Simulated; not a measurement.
# Relaxation around Cl on the N site in GaN

Cl on the N site in GaN, a crystal with space group P6₃mc: charge state −1, in a supercell of 72 atoms whose total spin moment was set to 1 μB. The atoms were relaxed with r²SCAN.

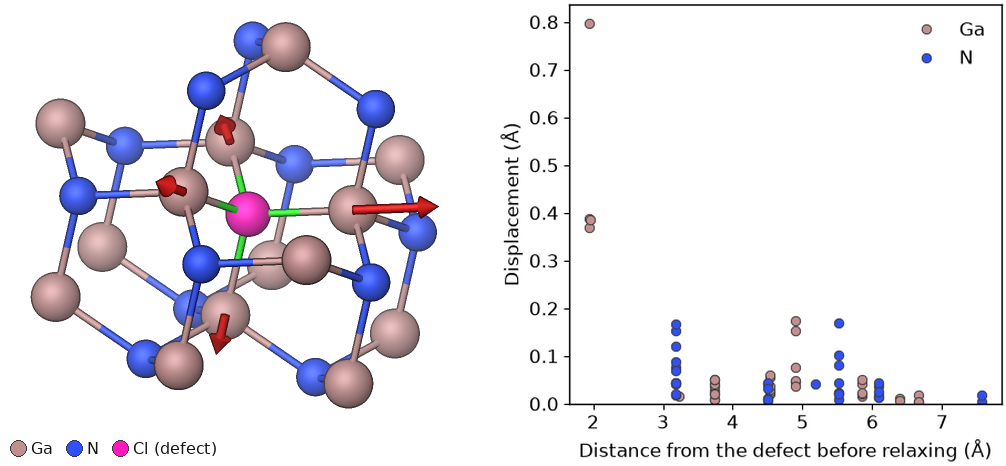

Left: the surroundings of the defect before relaxing, with arrows 2 times as long as the displacements. Right: how far each other atom moves.

The nearest neighbours of the Cl atom are four Ga. Their distance from it grows from 1.95 to 2.43 Å on average. They don't all do so alike: afterwards they lie between 2.35 and 2.66 Å away. The largest displacement of another atom is 0.80 Å; beyond 4.8 Å, half the shortest distance between a defect and its periodic image, no atom moves by more than 0.18 Å.

Cost of the run (relaxation of atoms, r2SCAN, spin-polarised, Ga36N35Cl, 72 atoms, charge -1, k-mesh 1×1×1, cutoff 500 eV): 11 min of wall time on 4 threads of Intel Xeon 6975P-C (Granite Rapids), shared host.
